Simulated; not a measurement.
# GdRu₂: spin-wave dispersion

GdRu₂ (space group R3̄m, No. 166); a = 5.340 Å and c = 13.046 Å. Magnons computed with PBEsol with a Hubbard term (U − J = 6.0 eV on Gd, a chosen value on which the result depends), from exchange couplings between the atomic moments.

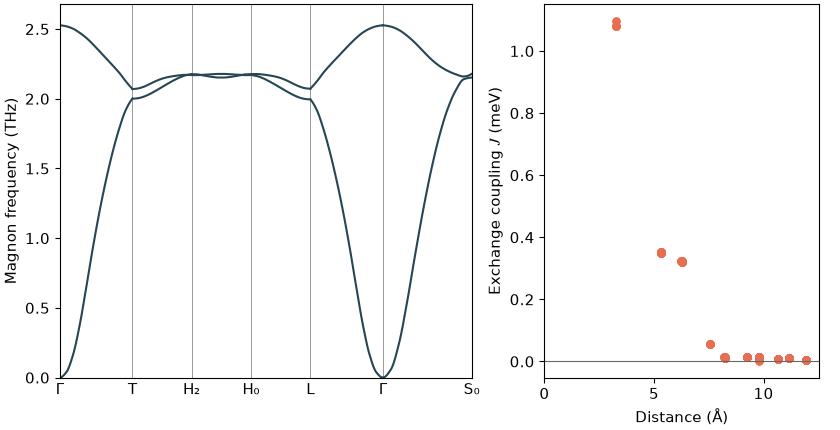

The order computed is ferromagnetic, with moments of 7.12 μB on Gd. It is the lowest of the few orders that were tried for this material, which needn't be the order found in nature. Two branches, one for each magnetic atom of the cell, reach up to 2.53 THz, at Γ. From Γ towards T the energy starts as the square of the wavevector, as it should in a ferromagnet. The right-hand panel shows the strongest couplings. The largest, 1.1 meV between Gd atoms 3.26 Å apart, favours parallel moments. Energies are minus the sum of J e·e′ over all pairs, each counted twice, with unit vectors e. The calculation is adiabatic: no gap from magnetic anisotropy, and no damping, which in a metal can wash out the upper branches.

Whether GdRu₂ takes this structure at room conditions isn't tested here.

Cost of the run (SCF, exchange couplings and bands, from a saved state, PBEsol+U, spin-polarised, GdRu2, 6 atoms, k-mesh 8×8×8, cutoff 420 eV): 77 min of wall time on 4 threads of Arm Neoverse V2, shared host. The earlier runs whose files it reads are not counted.
